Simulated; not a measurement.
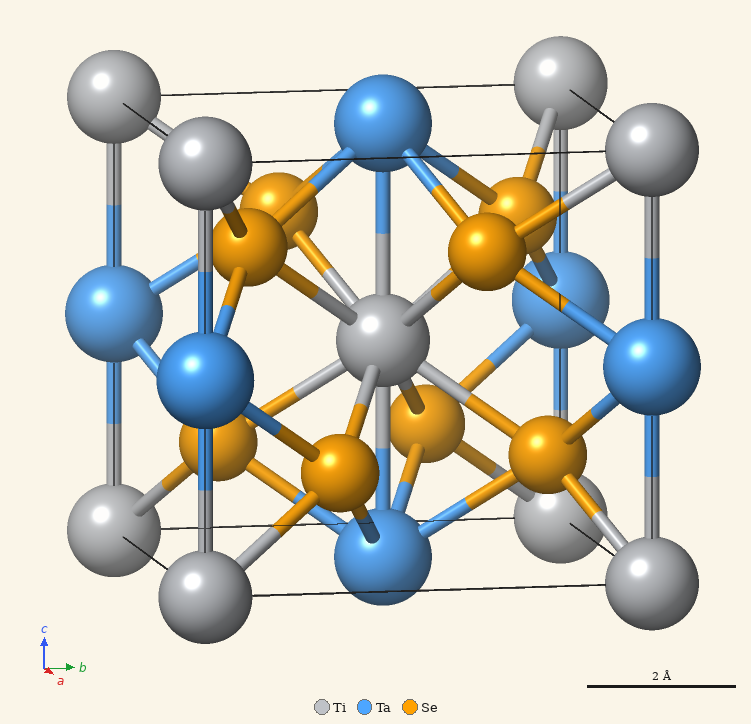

This ball-and-stick model is shown slightly off an axis. One conventional unit cell is framed, with atoms on its boundary repeated. Cell: a = 6.17 Å, b = 6.17 Å, c = 5.94 Å, α = 90.00°, β = 90.00°, γ = 90.00°.

The starting point was a structure type filled with these elements by a generator (whether the compound takes this form wasn't checked). Earlier steps of the study may have refined or changed the cell and positions. It was run through an electronic-structure code as a DFT input.

Notes on the structure:

Answer. The solid is TaTiSe4. The lattice is body-centred tetragonal and the space group I422 (No. 97). In the cell are 2 Ta, 2 Ti, 8 Se, which makes 2 formula units. Each Ti is bonded to eight Se and two Ta (about 2.7 Å to Se, 3.0 Å to Ta). Ta is coordinated by eight Se and two Ti (about 2.7 Å to Se, 3.0 Å to Ti). Se is coordinated by two Ti and two Ta (about 2.7 Å to Ti, 2.7 Å to Ta). The bonds build a three-dimensional framework.

The numbers come from an electronic-structure code, DFT PBE, scalar-relativistic, plane waves, PAW, using a cutoff energy of 420 eV, k-points about 0.15 Å⁻¹ apart, Gaussian smearing of 0.1 eV, no spin polarisation.

What does the calculation say: metal or gapped?

Answer. A metal: bands cross the Fermi level.

What are the atomic charges by Bader's partition?

Answer. Ta +1.40 e; Ti +1.40 e; Se -0.70 e.

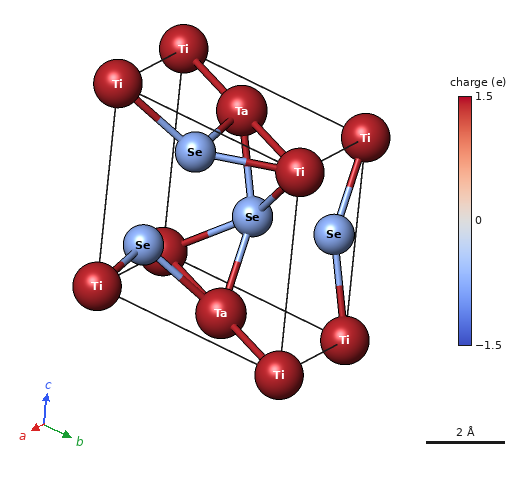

The atoms coloured by those charges. The run's cell of 6 atoms is drawn, so axes and origin can differ from the first picture.

Has the structure come to rest?

Answer. Yes. All forces vanish to within 0.01 eV/Å. The pressure is 0.0 GPa, close to zero.

Cost: the PBE single point behind this (6 atoms in its input) took 8 min of wall time on one thread of Arm Neoverse N1, with a peak memory of 0.94 GiB. Command: `dft run input.yaml --threads 1 --pin off --max-ram 2560MiB --backend cpu --events-out ev --progress --plain --runs-dir out`. The host was shared with other jobs. The program was a development build.
